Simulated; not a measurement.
# Formation energy of Cl_i in LiCl

A Cl interstitial, placed in a void with 8 neighbours (Cl_i) in LiCl (Fm3̄m), in a supercell of 54 atoms. The energies are PBEsol results of an electronic-structure code. Zero on the horizontal axis is the valence edge.

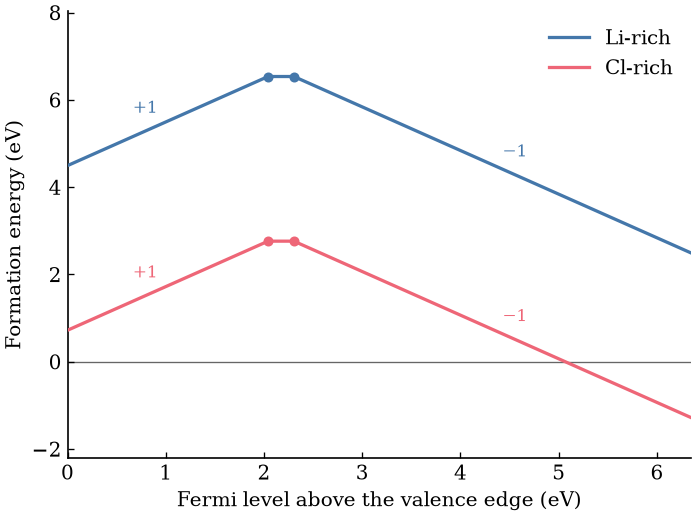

From the valence edge to the conduction edge the lowest charge state goes +1 → 0 → −1. The transition levels are ε(+1/0) = 2.04 eV and ε(0/−1) = 2.30 eV, counted from the valence edge. Going from Li-rich to Cl-rich conditions lowers all formation energies by 3.77 eV and leaves the transition levels where they are. Under Cl-rich conditions the energy falls below zero for some positions of the Fermi level, where the crystal would take up the defect by itself. Compounds other than the host aren't considered in these limits. Charge states from +1 to −1 were run. Only this site was run; in some charge states another one may be lower. The corrections for finite cell size reach 0.45 eV. PBEsol gives a gap of 6.35 eV, probably less than the measured one, and it can misplace deep levels by an eV or more.

Values given without a source come from calculations.

Wall times in the study that this comes from, which may hold more runs than are used here, all on 4 threads of Arm Neoverse N1, shared host:

| run | level | formula | atoms | charge | k-mesh | cutoff | runs | wall time |
| --- | --- | --- | --- | --- | --- | --- | --- | --- |
| relaxation of atoms | PBEsol | Li27Cl28 | 55 | -1 | 1×1×1 | 420 eV | 1 | 68 s |
| relaxation of atoms | PBEsol, spin-polarised | Li27Cl28 | 55 | 0 | 1×1×1 | 420 eV | 1 | 4 min |
| relaxation of atoms | PBEsol | Li27Cl28 | 55 | +1 | 1×1×1 | 420 eV | 1 | 4.2 min |
| relaxation of atoms | PBEsol, spin-polarised | Li27Cl28 | 55 | +1 | 1×1×1 | 420 eV | 1 | 3.8 min |
| SCF and bands | PBEsol | LiCl | 2 | 0 | 3×3×3 | 420 eV | 1 | 1.2 s |
| SCF, from a saved state | PBEsol | Li27Cl28 | 55 | -1 | 2×2×2 | 420 eV | 1 | 96 s |
| SCF, from a saved state | PBEsol, spin-polarised | Li27Cl28 | 55 | 0 | 2×2×2 | 420 eV | 3 | 3.1 to 4 min each |
| SCF and fields at the nuclei, from a saved state | PBEsol, spin-polarised | Li27Cl28 | 55 | 0 | 2×2×2 | 420 eV | 1 | 3.6 min |
| SCF, from a saved state | PBEsol | Li27Cl28 | 55 | +1 | 2×2×2 | 420 eV | 1 | 1.8 min |
| SCF and fields at the nuclei, from a saved state | PBEsol, spin-polarised | Li27Cl28 | 55 | +1 | 2×2×2 | 420 eV | 1 | 3.6 min |
| SCF and bands | PBEsol | LiCl | 2 | 0 | 6×6×6 | 420 eV | 1 | 1.4 s |
| place-levels (post-processing) | PBEsol | Li27Cl28 | 55 | 0 | – | – | 1 | 0.79 s |

Each time is that of one step. Some steps read the files of earlier runs, which need not all be listed here.
